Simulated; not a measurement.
# Cu: tests of the settings

This session on Cu sets out to make a base run at the listed cell, then test the mixing step, then sweep the length of the Broyden history.

Method: DFT PBEsol, scalar-relativistic, plane waves, PAW.

2 further runs of the same task are left out: 2 that didn't finish. Runs told in other sessions of the task aren't counted.

### 1 The starting structure

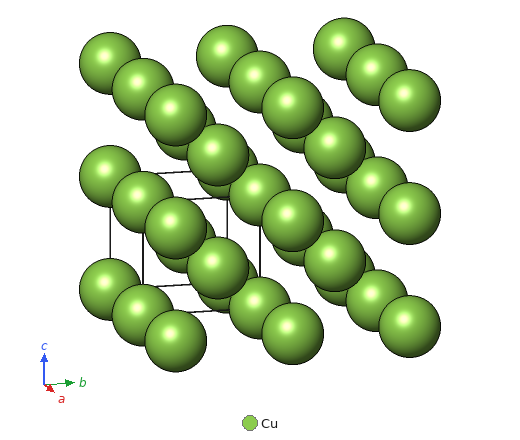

Start, viewed slightly off an axis; copper green. 2×2×2 cells are drawn. Atoms on the faces are drawn again on the opposite ones. The cell drawn here is the conventional one.

As a file:

```cif
data_structure
_symmetry_space_group_name_H-M 'P 1'
_symmetry_Int_Tables_number 1
_cell_length_a 2.4611
_cell_length_b 2.4611
_cell_length_c 2.4611
_cell_angle_alpha 108.218
_cell_angle_beta 108.218
_cell_angle_gamma 112.008
_cell_volume 11.46
loop_
_atom_site_label
_atom_site_type_symbol
_atom_site_fract_x
_atom_site_fract_y
_atom_site_fract_z
_atom_site_occupancy
Cu1 Cu 0.00000 0.00000 0.00000 1
```

The structure comes from the Materials Project (structure only); it is used as listed.

### 2 A first look at the start

Contents of input.yaml:

```yaml
crystal:
  lattice:
    - [-1.44279332, 1.44279332, 1.37608145]
    - [1.44279332, -1.44279332, 1.37608145]
    - [1.44279332, 1.44279332, -1.37608145]
  atoms:
    - { symbol: Cu, position: [0.0, 0.0, 0.0] }
basis:
  ecutwfc: 420
kpoints:
  mp_grid: { grid: [8, 8, 8] }
hamiltonian:
  xc: pbesol
scf:
  occupations: { method: gaussian, width: 0.1 }
output:
  forces: true
  stress: true
  eigenvalues: true
```

Launch:

```bash
$ dft run input.yaml --threads 1 --pin off --max-ram 2560MiB --backend cpu --events-out ev --progress --plain --runs-dir out
```

The program printed, shortened:

```text
[...]
SCF converged after 6 iterations
Free energy (F): -6588.698015 eV
[...]
E sigma→0 (E₀):  -6588.695368 eV
Entropy (-TS):   -0.005294 eV (-5.294 meV/atom)
Fermi energy:    17.327257 eV
[...]
--- Forces (eV/Å), atoms counted from 1 ---
  atom   1  Cu     0.00000000     0.00000000     0.00000000
[...]
--- Stress (GPa, compression-positive) ---
       -1.386785       0.000000       0.000000
        0.000000      -1.386785       0.000000
        0.000000       0.000000      -0.918538
  P = ⅓ Tr σ = -1.2307 GPa (-12.307 kbar)
--- Band table (eV; the first three rows and the last of 59) ---
  k-point 0: bands = ["-95.0995", "-52.5535", "-52.5535", "-52.5475", "7.5680", "13.9257", "14.1310", "14.1310", "15.0216", "15.2254", "42.0934", "42.0934", "43.3519", "45.8360"]
[...]
```

It took 0.94 s on 1 thread of Arm Neoverse V1, shared host; peak memory 0.25 GiB.

From the probe: pressure -1.2 GPa, largest force 0.00 eV/Å, gap on this mesh none (metal). The gap decides the next run's mesh: 20×20×20 points.

### 3 The base run

Edit input.yaml of step 2 so:

```diff
@@ -10,3 +10,3 @@
 kpoints:
-  mp_grid: { grid: [8, 8, 8] }
+  mp_grid: { grid: [20, 20, 20] }
 hamiltonian:
@@ -19 +19,2 @@
   eigenvalues: true
+  populations: true
```

Launch:

```bash
$ dft run input.yaml --threads 1 --pin off --max-ram 2560MiB --backend cpu --events-out ev --progress --plain --runs-dir out
```

The program printed, shortened:

```text
Warning: RAYON_NUM_THREADS=1 ignored (pool sized by the plan → 1); use --threads N
[...]
Pseudopotentials: kind: paw
Pseudopotential: Cu, paw, valence charge 19, recommended cutoff 420 eV (normal), Cu.paw
Functional definition: PBEsol
[...]
Crystal: 1 atoms, lattice volume = 11.458 Å³
Basis set: ecut = 420 eV, 225 PW (Γ), exchange–correlation on 36×36×36 points (8 copies of the dense FFT grid, shifted against one another)
Bands: 14, of which v1, the nominal top of the filled ones, is band 10 counted from 1 (9 counted from 0)
Symmetry: 16 space group operations
Space group: I4/mmm (ITA 139), of the structure as read, at distance tolerance 2.3e-5 Å
k-points: 641 of 8000
[...]
SCF iter   1: F=—  HF=-6588.739666 eV  |F-HF|=—  |Δ(HF+E_count)|=         —  Δρ=2.20e-2  dr2=2.88e-2  ethr=1.77e-3  ⟨swp⟩=5.4  Hψ=44940  notcnv=0
[...]
SCF iter   6: F=-6588.733082 eV  HF=-6588.733082 eV  |F-HF|=1.82e-12  |Δ(HF+E_count)|=   1.41e-9  Δρ=1.84e-7  dr2=1.17e-12  ethr=7.56e-12  ⟨swp⟩=3.1  Hψ=29503  notcnv=0
[...]
SCF converged after 6 iterations
Free energy (F): -6588.733082 eV
[...]
E sigma→0 (E₀):  -6588.731988 eV
Entropy (-TS):   -0.002188 eV (-2.188 meV/atom)
Fermi energy:    17.251171 eV
[...]
--- Forces (eV/Å), atoms counted from 1 ---
  atom   1  Cu     0.00000000     0.00000000     0.00000000
[...]
--- Stress (GPa, compression-positive) ---
       -1.239767       0.000000       0.000000
        0.000000      -1.239767       0.000000
        0.000000       0.000000      -1.793342
  P = ⅓ Tr σ = -1.4243 GPa (-14.243 kbar)
--- Band table (eV; the first three rows and the last of 641) ---
  k-point 0: bands = ["-95.0904", "-52.5463", "-52.5407", "-52.5407", "7.5688", "13.9361", "14.1348", "14.1348", "15.0267", "15.2401", "42.0931", "42.0931", "43.3523", "45.8397"]
[...]
--- Löwdin populations: 1 site ---
  site symbol       q [e]
     0     Cu     18.8278
  spilling = 0.009065 (of n_electrons = 19.000000)
```

It took 8.1 s on 1 thread of Arm Neoverse V1, shared host; peak memory 0.38 GiB.

Per atom:

```tsv
atom	Löwdin electrons
Cu1	18.83
```

The Löwdin counts miss 0.17 of the 19 electrons, which the atomic orbitals do not span, so they are no charges.

Read-out: -6588.7320 eV/atom at zero smearing, pressure -1.42 GPa and no gap on the mesh.

### 4 Mixing step: 0.2

Edit input.yaml of step 3 so:

```diff
@@ -15,2 +15,6 @@
   occupations: { method: gaussian, width: 0.1 }
+  mixing: { beta: 0.2 }
+  max_iter: 120
+  lower_state_search: "off"
+  initial_density: { chi_scale: 0, normalization: atom }
 output:
@@ -19,2 +23 @@
   eigenvalues: true
-  populations: true
```

Launch:

```bash
$ dft run input.yaml --threads 1 --pin off --max-ram 2560MiB --backend cpu --events-out ev --progress --plain --runs-dir out
```

The program printed, shortened:

```text
Warning: RAYON_NUM_THREADS=1 ignored (pool sized by the plan → 1); use --threads N
[...]
[... 3 set-up lines as earlier in the session ...]
[...]
Crystal: 1 atoms, lattice volume = 11.458 Å³
Basis set: ecut = 420 eV, 225 PW (Γ), exchange–correlation on 36×36×36 points (8 copies of the dense FFT grid, shifted against one another)
Bands: 14, of which v1, the nominal top of the filled ones, is band 10 counted from 1 (9 counted from 0)
[... 2 set-up lines as earlier in the session ...]
k-points: 641 of 8000
[...]
SCF iter   1: F=—  HF=-6589.829619 eV  |F-HF|=—  |Δ(HF+E_count)|=         —  Δρ=2.86e-1  dr2=5.70e0  ethr=3.10e-3  ⟨swp⟩=5.3  Hψ=44108  notcnv=0
[...]
SCF iter   6: F=-6588.733082 eV  HF=-6588.733082 eV  |F-HF|=2.77e-8  |Δ(HF+E_count)|=   1.56e-5  Δρ=2.22e-5  dr2=4.79e-8  ethr=5.26e-10  ⟨swp⟩=6.0  Hψ=46407  notcnv=0
[...]
SCF converged after 6 iterations
Free energy (F): -6588.733082 eV
[...]
E sigma→0 (E₀):  -6588.731988 eV
Entropy (-TS):   -0.002188 eV (-2.188 meV/atom)
Fermi energy:    17.251038 eV
[...]
--- Forces (eV/Å), atoms counted from 1 ---
  atom   1  Cu     0.00000000     0.00000000     0.00000000
[...]
--- Stress (GPa, compression-positive) ---
       -1.239062       0.000000       0.000000
        0.000000      -1.239062      -0.000000
        0.000000       0.000000      -1.792809
  P = ⅓ Tr σ = -1.4236 GPa (-14.236 kbar)
--- Band table (eV; the first three rows and the last of 641) ---
  k-point 0: bands = ["-95.0906", "-52.5465", "-52.5410", "-52.5410", "7.5688", "13.9359", "14.1346", "14.1346", "15.0265", "15.2399", "42.0931", "42.0931", "43.3523", "45.8397"]
[...]
```

Run time: 6.8 s. Hardware: 1 thread of Arm Neoverse V1, shared host; peak memory 0.35 GiB.

Result: -6588.7320 eV/atom at zero smearing, pressure -1.42 GPa and no gap on the mesh.

### 5 Mixing step: 0.4

Edit input.yaml of step 4 so:

```diff
@@ -15,3 +15,3 @@
   occupations: { method: gaussian, width: 0.1 }
-  mixing: { beta: 0.2 }
+  mixing: { beta: 0.4 }
   max_iter: 120
```

Launch:

```bash
$ dft run input.yaml --threads 1 --pin off --max-ram 2560MiB --backend cpu --events-out ev --progress --plain --runs-dir out
```

The program printed, shortened:

```text
Warning: RAYON_NUM_THREADS=1 ignored (pool sized by the plan → 1); use --threads N
[...]
[... 3 set-up lines as earlier in the session ...]
[...]
Crystal: 1 atoms, lattice volume = 11.458 Å³
Basis set: ecut = 420 eV, 225 PW (Γ), exchange–correlation on 36×36×36 points (8 copies of the dense FFT grid, shifted against one another)
Bands: 14, of which v1, the nominal top of the filled ones, is band 10 counted from 1 (9 counted from 0)
[... 2 set-up lines as earlier in the session ...]
k-points: 641 of 8000
[...]
SCF iter   1: F=—  HF=-6589.829619 eV  |F-HF|=—  |Δ(HF+E_count)|=         —  Δρ=2.86e-1  dr2=5.70e0  ethr=3.10e-3  ⟨swp⟩=5.3  Hψ=44108  notcnv=0
[...]
SCF iter   7: F=-6588.733082 eV  HF=-6588.733082 eV  |F-HF|=1.29e-8  |Δ(HF+E_count)|=   2.36e-7  Δρ=1.68e-5  dr2=1.85e-8  ethr=5.26e-10  ⟨swp⟩=5.3  Hψ=37121  notcnv=0
[...]
SCF converged after 7 iterations
Free energy (F): -6588.733082 eV
[...]
E sigma→0 (E₀):  -6588.731988 eV
Entropy (-TS):   -0.002188 eV (-2.188 meV/atom)
Fermi energy:    17.251099 eV
[...]
--- Forces (eV/Å), atoms counted from 1 ---
  atom   1  Cu     0.00000000     0.00000000     0.00000000
[...]
--- Stress (GPa, compression-positive) ---
       -1.239571       0.000000       0.000000
        0.000000      -1.239571       0.000000
        0.000000       0.000000      -1.793216
  P = ⅓ Tr σ = -1.4241 GPa (-14.241 kbar)
--- Band table (eV; the first three rows and the last of 641) ---
  k-point 0: bands = ["-95.0906", "-52.5465", "-52.5409", "-52.5409", "7.5688", "13.9360", "14.1347", "14.1347", "15.0266", "15.2400", "42.0931", "42.0931", "43.3523", "45.8397"]
[...]
```

Wall time 7.4 s (1 thread of Arm Neoverse V1, shared host); peak memory 0.35 GiB.

Result: -6588.7320 eV/atom at zero smearing, pressure -1.42 GPa and no gap on the mesh.

### 6 Mixing step set to 0.6

Edit input.yaml of step 5 so:

```diff
@@ -15,3 +15,3 @@
   occupations: { method: gaussian, width: 0.1 }
-  mixing: { beta: 0.4 }
+  mixing: { beta: 0.6 }
   max_iter: 120
```

Launch:

```bash
$ dft run input.yaml --threads 1 --pin off --max-ram 2560MiB --backend cpu --events-out ev --progress --plain --runs-dir out
```

The program printed, shortened:

```text
Warning: RAYON_NUM_THREADS=1 ignored (pool sized by the plan → 1); use --threads N
[...]
[... 3 set-up lines as earlier in the session ...]
[...]
Crystal: 1 atoms, lattice volume = 11.458 Å³
Basis set: ecut = 420 eV, 225 PW (Γ), exchange–correlation on 36×36×36 points (8 copies of the dense FFT grid, shifted against one another)
Bands: 14, of which v1, the nominal top of the filled ones, is band 10 counted from 1 (9 counted from 0)
[... 2 set-up lines as earlier in the session ...]
k-points: 641 of 8000
[...]
SCF iter   1: F=—  HF=-6589.829619 eV  |F-HF|=—  |Δ(HF+E_count)|=         —  Δρ=2.86e-1  dr2=5.70e0  ethr=3.10e-3  ⟨swp⟩=5.3  Hψ=44108  notcnv=0
[...]
SCF iter   8: F=-6588.733082 eV  HF=-6588.733082 eV  |F-HF|=2.87e-9  |Δ(HF+E_count)|=   1.45e-7  Δρ=8.93e-6  dr2=5.44e-9  ethr=5.26e-10  ⟨swp⟩=5.0  Hψ=37036  notcnv=0
[...]
SCF converged after 8 iterations
Free energy (F): -6588.733082 eV
[...]
E sigma→0 (E₀):  -6588.731988 eV
Entropy (-TS):   -0.002188 eV (-2.188 meV/atom)
Fermi energy:    17.251138 eV
[...]
--- Forces (eV/Å), atoms counted from 1 ---
  atom   1  Cu     0.00000000     0.00000000     0.00000000
[...]
--- Stress (GPa, compression-positive) ---
       -1.239639       0.000000       0.000000
        0.000000      -1.239639       0.000000
        0.000000       0.000000      -1.793233
  P = ⅓ Tr σ = -1.4242 GPa (-14.242 kbar)
--- Band table (eV; the first three rows and the last of 641) ---
  k-point 0: bands = ["-95.0905", "-52.5464", "-52.5408", "-52.5408", "7.5688", "13.9361", "14.1347", "14.1347", "15.0266", "15.2401", "42.0931", "42.0931", "43.3523", "45.8397"]
[...]
```

It took 8 s on 1 thread of Arm Neoverse V1, shared host; peak memory 0.35 GiB.

This run gives -6588.7320 eV/atom at zero smearing, pressure -1.42 GPa and no gap on the mesh.

### 7 Mixing step set to 0.8

Edit input.yaml of step 6 so:

```diff
@@ -15,3 +15,3 @@
   occupations: { method: gaussian, width: 0.1 }
-  mixing: { beta: 0.6 }
+  mixing: { beta: 0.8 }
   max_iter: 120
```

Launch:

```bash
$ dft run input.yaml --threads 1 --pin off --max-ram 2560MiB --backend cpu --events-out ev --progress --plain --runs-dir out
```

The program printed, shortened:

```text
Warning: RAYON_NUM_THREADS=1 ignored (pool sized by the plan → 1); use --threads N
[...]
[... 3 set-up lines as earlier in the session ...]
[...]
Crystal: 1 atoms, lattice volume = 11.458 Å³
Basis set: ecut = 420 eV, 225 PW (Γ), exchange–correlation on 36×36×36 points (8 copies of the dense FFT grid, shifted against one another)
Bands: 14, of which v1, the nominal top of the filled ones, is band 10 counted from 1 (9 counted from 0)
[... 2 set-up lines as earlier in the session ...]
k-points: 641 of 8000
[...]
SCF iter   1: F=—  HF=-6589.829619 eV  |F-HF|=—  |Δ(HF+E_count)|=         —  Δρ=2.86e-1  dr2=5.70e0  ethr=3.10e-3  ⟨swp⟩=5.3  Hψ=44108  notcnv=0
[...]
SCF iter   8: F=-6588.733082 eV  HF=-6588.733082 eV  |F-HF|=6.18e-11  |Δ(HF+E_count)|=   1.00e-9  Δρ=9.92e-7  dr2=6.22e-11  ethr=3.37e-11  ⟨swp⟩=2.0  Hψ=23771  notcnv=0
[...]
SCF converged after 8 iterations
Free energy (F): -6588.733082 eV
[...]
E sigma→0 (E₀):  -6588.731988 eV
Entropy (-TS):   -0.002188 eV (-2.188 meV/atom)
Fermi energy:    17.251167 eV
[...]
--- Forces (eV/Å), atoms counted from 1 ---
  atom   1  Cu     0.00000000     0.00000000     0.00000000
[...]
--- Stress (GPa, compression-positive) ---
       -1.239760      -0.000000       0.000000
       -0.000000      -1.239760      -0.000000
        0.000000       0.000000      -1.793339
  P = ⅓ Tr σ = -1.4243 GPa (-14.243 kbar)
--- Band table (eV; the first three rows and the last of 641) ---
  k-point 0: bands = ["-95.0904", "-52.5463", "-52.5407", "-52.5407", "7.5688", "13.9361", "14.1348", "14.1348", "15.0267", "15.2401", "42.0931", "42.0931", "43.3523", "45.8397"]
[...]
```

Wall time 8.6 s (1 thread of Arm Neoverse V1, shared host); peak memory 0.35 GiB.

Read-out: -6588.7320 eV/atom at zero smearing, pressure -1.42 GPa and no gap on the mesh.

[end of part 1 of 2]
